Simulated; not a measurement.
CaWO$_{4}$: single-point calculation

System: CaWO$_{4}$ (I4₁/a, 24 atoms in the cell).
Method: DFT, r2SCAN, plane waves, PAW, Ueff = 4 eV on W d, no spin polarisation.

The structure derives from a Materials Project entry. Figures and captions count atoms from 1; the log counts them from 0 in places.

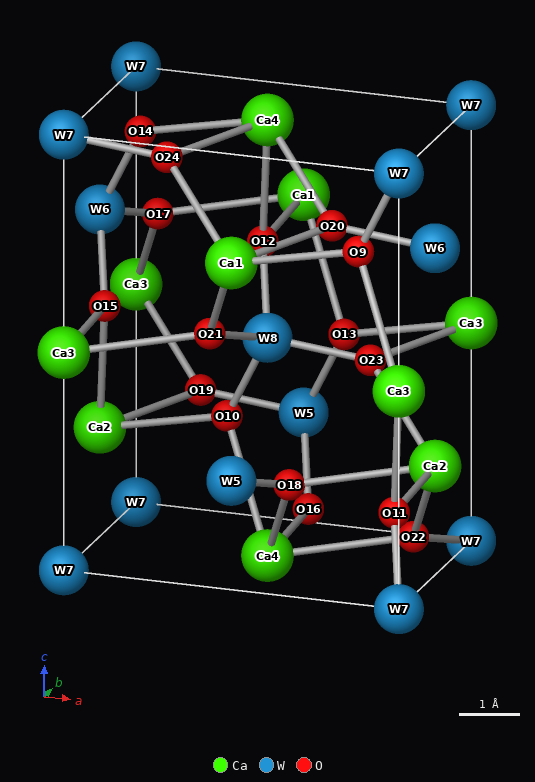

**Figure 1.** The structure as given in the input (ball-and-stick view of the cell of the calculation, seen slightly off an axis; atoms are numbered from 1 in the order of the input).

### The input
```yaml
crystal:
  lattice:
    - [-2.6215777339, -2.6215777339, 5.6711192889]
    - [-2.6215777339, -2.6215777339, -5.6711192889]
    - [5.2431554678, -5.2431554678, 0.0]
  atoms:
    - { symbol: Ca, position: [0.5, 0.0, 0.75] }
    - { symbol: Ca, position: [0.0, 0.5, 0.25] }
    - { symbol: Ca, position: [1.0, 0.0, 0.5] }
    - { symbol: Ca, position: [0.5, 0.5, 0.0] }
    - { symbol: W, position: [0.5, 0.0, 0.25] }
    - { symbol: W, position: [0.0, 0.5, 0.75] }
    - { symbol: W, position: [0.0, 0.0, 0.0] }
    - { symbol: W, position: [0.5, 0.5, 0.5] }
    - { symbol: O, position: [0.8701087575, 0.0420704511, 0.8026035557] }
    - { symbol: O, position: [0.3701087575, 0.5420704511, 0.3026035557] }
    - { symbol: O, position: [0.9579295489, 0.1298912425, 0.1973964443] }
    - { symbol: O, position: [0.4579295489, 0.6298912425, 0.6973964443] }
    - { symbol: O, position: [0.6298912425, 0.9579295489, 0.4473964443] }
    - { symbol: O, position: [0.1298912425, 0.4579295489, 0.9473964443] }
    - { symbol: O, position: [0.0420704511, 0.3701087575, 0.5526035557] }
    - { symbol: O, position: [0.5420704511, 0.8701087575, 0.0526035557] }
    - { symbol: O, position: [0.1114155975, 0.783377291, 0.7060896043] }
    - { symbol: O, position: [0.6114155975, 0.283377291, 0.2060896043] }
    - { symbol: O, position: [0.216622709, 0.8885844025, 0.2939103957] }
    - { symbol: O, position: [0.716622709, 0.3885844025, 0.7939103957] }
    - { symbol: O, position: [0.3885844025, 0.216622709, 0.5439103957] }
    - { symbol: O, position: [0.8885844025, 0.716622709, 0.0439103957] }
    - { symbol: O, position: [0.783377291, 0.6114155975, 0.4560896043] }
    - { symbol: O, position: [0.283377291, 0.1114155975, 0.9560896043] }
basis:
  ecutwfc: 500
  xc_grid: 3
kpoints:
  mp_grid: { grid: [2, 2, 2], shift: [0.5, 0.5, 0.5] }
hamiltonian:
  xc: r2scan
  hubbard: { sites: [{ species: W, l: d, u_eff: 4.0 }], double_counting: amf }
scf:
  occupations: { method: gaussian, width: 0.02 }
  n_extra_bands: 1
output:
  forces: true
  eigenvalues: true
  stress: true
```

Machine: 8 threads of Arm Neoverse V1, 24 GiB of memory available, shared host.

Launch command:
```bash
dft run input.yaml --threads 8 --pin off --max-ram 14336MiB --backend cpu --events-out ev --progress --plain --runs-dir out
```

### The program's output
```
Ca: projections on atomic orbitals take those of the free atom [Ne] 3s2 3p6 4s2, of charge +0.00 (hamiltonian.pseudopotentials.projection_atoms); the dataset's partial waves leave at most 2.9e-7 of an orbital's norm unspanned inside its sphere
W: projections on atomic orbitals take those of the free atom [Kr 4d10 4f14] 5s2 5p6 5d4 6s2, of charge +0.00 (hamiltonian.pseudopotentials.projection_atoms); the dataset's partial waves leave at most 6.5e-5 of an orbital's norm unspanned inside its sphere
O: projections on atomic orbitals take those of the free atom [He] 2s2 2p4, of charge +0.00 (hamiltonian.pseudopotentials.projection_atoms); the dataset's partial waves leave at most 1.9e-8 of an orbital's norm unspanned inside its sphere
scf.n_extra_bands = 1 over 96 filled bands (N_el = 192.0): the run solves 97 bands
Engine: dft, aarch64-unknown-linux-gnu
Pseudopotentials: kind: paw
Pseudopotential: Ca, paw, valence charge 10, recommended cutoff 500 eV (meta_gga), Ca.paw
Pseudopotential: W, paw, valence charge 14, recommended cutoff 500 eV (meta_gga), W.paw
Pseudopotential: O, paw, valence charge 6, recommended cutoff 500 eV (meta_gga), O.paw
Functional definition: r2SCAN
  parameter k0 = 0.174
  parameter k1 = 0.065
  parameter a1 = 4.9479
  exchange = r2scan_x(k0 = k0, k1 = k1, a1 = a1)
  correlation = r2scan_c
Crystal: 24 atoms, lattice volume = 311.806 Å³
Basis set: ecut = 500 eV, 7971 PW (Γ), exchange–correlation on 150×150×180 points (27 copies of the dense FFT grid, shifted against one another)
Bands: 97, of which v1, the nominal top of the filled ones, is band 96 counted from 1 (95 counted from 0)
Symmetry: 8 space group operations
Space group: I41/a (ITA 88), of the structure as read, at distance tolerance 6.8e-5 Å
k-points: 3 of 8
Non-local potential: Ca, projectors of the file, l = 0: 3, l = 1: 2, l = 2: 2
Non-local potential: W, projectors of the file, l = 0: 3, l = 1: 2, l = 2: 2, l = 3: 1
Non-local potential: O, projectors of the file, l = 0: 2, l = 1: 2, l = 2: 1
PAW form: soft (Blöchl's): semilocal exchange-correlation on the pseudo side does not see the compensation charge
PAW frozen core: Ca, regenerated for the run's functional (the file was generated under x = pbe(κ = 0.804, μ = 0.2195149727645171), c = pbe(β = 0.06672455060314922))
PAW frozen core: W, regenerated for the run's functional (the file was generated under x = pbe(κ = 0.804, μ = 0.2195149727645171), c = pbe(β = 0.06672455060314922))
PAW frozen core: O, regenerated for the run's functional (the file was generated under x = pbe(κ = 0.804, μ = 0.2195149727645171), c = pbe(β = 0.06672455060314922))
PAW one-centre angular grid: Ca, 302 points (default); XC on 160 Gauss nodes
PAW one-centre angular grid: W, 590 points (default); XC on 160 Gauss nodes
PAW one-centre angular grid: O, 302 points (default); XC on 160 Gauss nodes
Initial density: superposition of atomic densities (chi_scale 0.1, normalization cell, long waves of neutral atoms under a Hubbard term (reshape's long-wave potential 0.04 eV rms, cloud 2.42 Å wide))
Initial wavefunctions: pseudopotential atomic-orbital guess
Functional: x = r2scan, c = r2scan; τ floored in thin density (d = 2e-4 eV/Å³)
SCF iter   1: F=—  HF=-58015.121616 eV  |F-HF|=—  |Δ(HF+E_count)|=         —  Δρ=1.06e-1  dr2=6.18e1  dr2_τ=4.09e0  ethr=3.10e-3  ⟨swp⟩=9.0  Hψ=1538  notcnv=0
preconditioner: auto → Resta (q_TF=auto, 2.516 Å⁻¹)  ε∞=4.4  [insulator: Δε(μ)=5.306 eV  Ē_g=13.976 eV  σ=0.020 eV  W_gap=1.00  n_scr=74 (ndim 8)  ℏωp=25.9 eV  f_vac=0.000  D(μ)=0.00/eV (n_scr^D=0)  ε∞_Penn≈4.4]
SCF iter   2: F=—  HF=-58001.348534 eV  |F-HF|=—  |Δ(HF+E_count)|=    1.38e1  Δρ=4.89e-2  dr2=6.87e0  dr2_τ=2.47e0  ethr=3.10e-3  ⟨swp⟩=4.0  Hψ=796  notcnv=0
SCF iter   3: F=—  HF=-58000.949675 eV  |F-HF|=—  |Δ(HF+E_count)|=   3.99e-1  Δρ=2.22e-2  dr2=2.20e0  dr2_τ=1.29e-1  ethr=3.10e-3  ⟨swp⟩=3.0  Hψ=441  notcnv=0
SCF iter   4: F=—  HF=-58000.643332 eV  |F-HF|=—  |Δ(HF+E_count)|=   3.06e-1  Δρ=7.09e-3  dr2=1.53e-1  dr2_τ=1.45e-2  ethr=1.15e-3  ⟨swp⟩=2.7  Hψ=567  notcnv=0
SCF iter   5: F=—  HF=-58000.643104 eV  |F-HF|=—  |Δ(HF+E_count)|=   2.27e-4  Δρ=1.95e-3  dr2=1.41e-2  dr2_τ=1.70e-3  ethr=7.99e-5  ⟨swp⟩=3.0  Hψ=503  notcnv=0
SCF iter   6: F=—  HF=-58000.643790 eV  |F-HF|=—  |Δ(HF+E_count)|=   6.85e-4  Δρ=5.89e-4  dr2=1.58e-3  dr2_τ=1.49e-4  ethr=7.36e-6  ⟨swp⟩=2.3  Hψ=482  notcnv=0
SCF iter   7: F=—  HF=-58000.643677 eV  |F-HF|=—  |Δ(HF+E_count)|=   1.13e-4  Δρ=1.52e-4  dr2=6.80e-5  dr2_τ=6.38e-6  ethr=8.21e-7  ⟨swp⟩=2.0  Hψ=389  notcnv=0
SCF iter   8: F=—  HF=-58000.643101 eV  |F-HF|=—  |Δ(HF+E_count)|=   5.76e-4  Δρ=5.21e-5  dr2=8.30e-6  dr2_τ=9.38e-7  ethr=3.54e-8  ⟨swp⟩=2.0  Hψ=482  notcnv=0
SCF iter   9: F=—  HF=-58000.643101 eV  |F-HF|=—  |Δ(HF+E_count)|=   9.21e-8  Δρ=3.44e-5  dr2=3.43e-6  dr2_τ=4.18e-7  ethr=4.32e-9  ⟨swp⟩=2.0  Hψ=483  notcnv=0
SCF iter  10: F=—  HF=-58000.643101 eV  |F-HF|=—  |Δ(HF+E_count)|=   4.04e-7  Δρ=1.20e-5  dr2=4.26e-7  dr2_τ=1.36e-8  ethr=1.79e-9  ⟨swp⟩=2.0  Hψ=415  notcnv=0
SCF iter  11: F=-58000.643101 eV  HF=-58000.643101 eV  |F-HF|=1.23e-8  |Δ(HF+E_count)|=   3.75e-8  Δρ=2.61e-6  dr2=1.98e-8  dr2_τ=6.30e-10  ethr=5.21e-11  ⟨swp⟩=8.0  Hψ=1431  notcnv=0
SCF 1 converged in 11 iterations: F = -58000.643101 eV  dr2 = 1.98e-8
  greatest PAW one-centre occupation: 0.999 electrons in one spin orbital (limit 2), on the W atom at site 7 (counted from 0), in its partial waves of l = 0
```

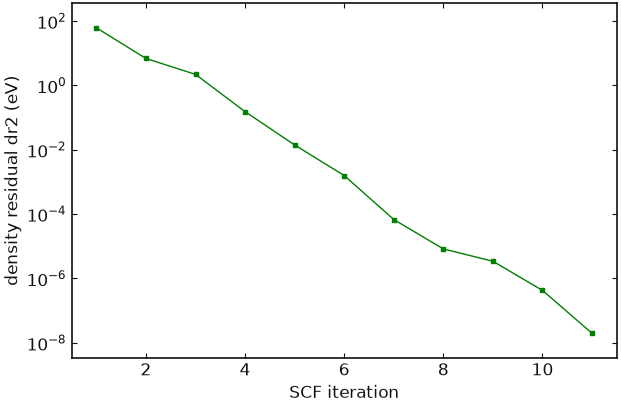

**Figure 2.** Convergence of the self-consistent field: density residual dr2 against the SCF iteration. The residual falls at every step.

```
SCF converged after 11 iterations
Free energy (F): -58000.643101 eV
Harris-Foulkes:  -58000.643101 eV  (|F-HF|=1.23e-8)
Internal energy: -58000.643101 eV  (E = F + TS)
E sigma→0 (E₀):  -58000.643101 eV
Fermi energy:    9.252646 eV
--- Per-component energies (eV) ---
  E_band       = -1763.991329
  E_kinetic    = 5723.349055
  E_local      = -12785.145758  (includes V_loc(G=0)·N_el)
  E_nonlocal   = 1010.058953
  E_hartree    = 4471.889602
  E_xc         = -2715.536120
  E_vxc        = -3504.550725  (∫ρ·V_xc dr)
  E_hubbard    = -0.006445  (on-site DFT+U / exact-exchange correction)
  E_vhub       = -0.012889  (the Hubbard potential's part of the band-sum identity)
  E_paw        = -40383.694588  (= ΣΔE_a)
  E_vpaw       = -1362.579079  (= ΣTr[D̂ρ^β])
  E_aug_tail   = 0.016183  (compensation charges beyond the density's cutoff)
  E_vtau       = 211.092390  (kinetic-family band-sum trace: ∫τ·v_τ [+ j·A + Jᵃ·Aᵃ] dr)
  E_ewald      = -13317.828472
  E_core_change = -3.745511  (= ΣΔE_core)
  E_smearing   = -0.000000  (= −TS)
  E_closure    = -0.000000  (closes the sum)
  Σ components = -58000.643101   (vs F -58000.643101, Δ=0.00e0)
DFT+U double counting: amf (around mean field; hamiltonian.hubbard.double_counting)
--- Forces (eV/Å), atoms counted from 1 ---
  atom   1  Ca     0.00000000     0.00000000     0.00017694
  atom   2  Ca     0.00000000     0.00000000     0.00017694
  atom   3  Ca     0.00000000     0.00000000    -0.00017694
  atom   4  Ca     0.00000000     0.00000000    -0.00017694
  atom   5  W      0.00000000     0.00000000    -0.00269588
  atom   6  W      0.00000000     0.00000000    -0.00269588
  atom   7  W      0.00000000     0.00000000     0.00269588
  atom   8  W      0.00000000     0.00000000     0.00269588
  atom   9  O     -0.00077711     0.00223052     0.00097122
  atom  10  O     -0.00077711     0.00223052     0.00097122
  atom  11  O      0.00077711    -0.00223052     0.00097122
  atom  12  O      0.00077711    -0.00223052     0.00097122
  atom  13  O      0.00077711    -0.00223052    -0.00097122
  atom  14  O      0.00077711    -0.00223052    -0.00097122
  atom  15  O     -0.00077711     0.00223052    -0.00097122
  atom  16  O     -0.00077711     0.00223052    -0.00097122
  atom  17  O     -0.00232914    -0.00084345     0.00151527
  atom  18  O     -0.00232914    -0.00084345     0.00151527
  atom  19  O      0.00232914     0.00084345     0.00151527
  atom  20  O      0.00232914     0.00084345     0.00151527
  atom  21  O      0.00232914     0.00084345    -0.00151527
  atom  22  O      0.00232914     0.00084345    -0.00151527
  atom  23  O     -0.00232914    -0.00084345    -0.00151527
  atom  24  O     -0.00232914    -0.00084345    -0.00151527
  max |Σ_I F_I| component: 2.17e-18 eV/Å
--- Stress (GPa, compression-positive) ---
       -0.023340       0.005612       0.000000
        0.005614      -0.025746       0.000000
        0.000000       0.000000      -0.020046
  P = ⅓ Tr σ = -0.0230 GPa (-0.230 kbar)
--- Band table (eV) ---
  k-point 0: bands = ["-68.4320", "-68.4319", "-68.4316", "-68.4315", "-32.2217", "-32.2215", "-32.2145", "-32.2123", "-32.2097", "-32.2092", "-32.2063", "-32.2055", "-32.2007", "-32.1988", "-32.1953", "-32.1935", "-31.9978", "-31.9947", "-31.9932", "-31.9908", "-12.6169", "-12.5931", "-12.4637", "-12.4328", "-12.4049", "-12.3896", "-12.3755", "-12.3224", "-12.3088", "-12.2417", "-12.1362", "-12.1246", "-10.8566", "-10.6388", "-10.5513", "-10.4472", "-10.2742", "-10.2686", "-10.1460", "-10.1094", "-10.1079", "-10.0756", "-10.0685", "-10.0433", "-9.9599", "-9.9517", "-9.9328", "-9.9115", "2.2568", "2.3055", "2.4526", "2.5720", "2.6358", "2.7343", "2.7567", "2.8800", "2.9013", "2.9151", "3.0257", "3.0985", "3.2627", "3.2748", "3.5783", "3.5899", "3.7294", "3.7517", "3.7649", "3.9162", "4.0308", "4.0966", "4.3397", "4.4547", "4.8644", "4.8714", "4.9991", "5.0293", "5.1335", "5.2138", "5.2883", "5.3264", "5.3494", "5.4733", "5.6708", "5.8204", "5.8976", "5.9755", "6.0269", "6.2692", "6.3632", "6.3641", "6.4978", "6.4995", "6.5317", "6.6458", "6.7175", "6.7520", "11.7475"]
  k-point 1: bands = ["-68.4320", "-68.4319", "-68.4316", "-68.4315", "-32.2220", "-32.2216", "-32.2149", "-32.2125", "-32.2095", "-32.2088", "-32.2061", "-32.2054", "-32.2005", "-32.1986", "-32.1954", "-32.1935", "-31.9979", "-31.9948", "-31.9931", "-31.9907", "-12.6208", "-12.5931", "-12.5040", "-12.4306", "-12.4270", "-12.3776", "-12.3479", "-12.3453", "-12.2607", "-12.1981", "-12.1616", "-12.1359", "-10.8372", "-10.6216", "-10.5568", "-10.4900", "-10.3115", "-10.3068", "-10.1282", "-10.0901", "-10.0752", "-10.0750", "-10.0723", "-10.0225", "-9.9930", "-9.9443", "-9.9299", "-9.8964", "2.1945", "2.2056", "2.4097", "2.4480", "2.4642", "2.5793", "2.9434", "2.9864", "3.0325", "3.0686", "3.1315", "3.3231", "3.3604", "3.4807", "3.5221", "3.5495", "3.6359", "3.8066", "3.8591", "3.9047", "4.0047", "4.2300", "4.2336", "4.3846", "4.4523", "4.5063", "4.8636", "5.1110", "5.1761", "5.1911", "5.3039", "5.3856", "5.5562", "5.5970", "5.7046", "5.7621", "5.8254", "6.0403", "6.1249", "6.2018", "6.2727", "6.3718", "6.4674", "6.5369", "6.5638", "6.6344", "6.6415", "6.7984", "11.8078"]
  k-point 2: bands = ["-68.4320", "-68.4319", "-68.4316", "-68.4315", "-32.2186", "-32.2182", "-32.2176", "-32.2141", "-32.2123", "-32.2090", "-32.2044", "-32.2009", "-32.1992", "-32.1975", "-32.1967", "-32.1963", "-32.0002", "-31.9963", "-31.9938", "-31.9906", "-12.5332", "-12.5243", "-12.4983", "-12.4879", "-12.4483", "-12.4051", "-12.3149", "-12.2623", "-12.2328", "-12.2146", "-12.1979", "-12.1730", "-11.0405", "-10.7482", "-10.6199", "-10.3877", "-10.3258", "-10.2419", "-10.1811", "-10.1680", "-10.1029", "-10.0794", "-10.0408", "-10.0091", "-9.9046", "-9.8939", "-9.8844", "-9.8419", "2.2940", "2.3220", "2.4317", "2.4475", "2.5547", "2.6580", "2.7535", "2.8281", "2.8451", "3.0672", "3.1521", "3.2340", "3.2842", "3.4851", "3.5478", "3.6558", "3.7381", "3.7460", "3.8292", "3.8847", "4.1038", "4.1147", "4.1348", "4.2757", "4.7147", "4.9176", "4.9599", "5.0399", "5.1421", "5.2099", "5.3270", "5.3452", "5.4472", "5.6522", "5.6671", "5.7741", "5.8922", "5.9570", "6.0140", "6.2628", "6.2823", "6.3095", "6.3181", "6.5431", "6.5916", "6.6362", "6.8028", "6.8390", "11.6663"]
Occupation matrices written to [file]
```

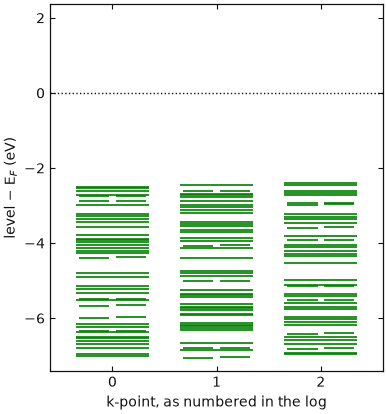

**Figure 3.** Kohn–Sham levels near the Fermi level (dotted) at the few k-points that the log prints; levels within 0.02 eV of each other stand side by side. Among these points the highest filled and lowest empty levels are 4.83 eV apart, which is the gap on the mesh.

### Key numbers

| quantity | value |
| --- | --- |
| outcome | converged |
| space group (tolerance 0.01 Å) | I4₁/a (88) |
| electrons treated | 192 |
| free energy | −58000.6431 eV |
| Fermi energy | 9.253 eV |
| gap on the k-point mesh | 4.83 eV |
| pressure | −0.02 GPa |
| largest force (length of the vector) | 0.003 eV/Å |
| wall time | 4.5 s (CPU time 31 s) |
| peak memory | 1.3 GiB |

### Remarks

Settings chosen away from the usual ones: hamiltonian.hubbard set to {"sites": [{"species": "W", "l": "d", "u_eff": 4.0}], "double_counting": "amf"}; scf.n_extra_bands set to 1. Spin–orbit coupling is left out, which matters for W.
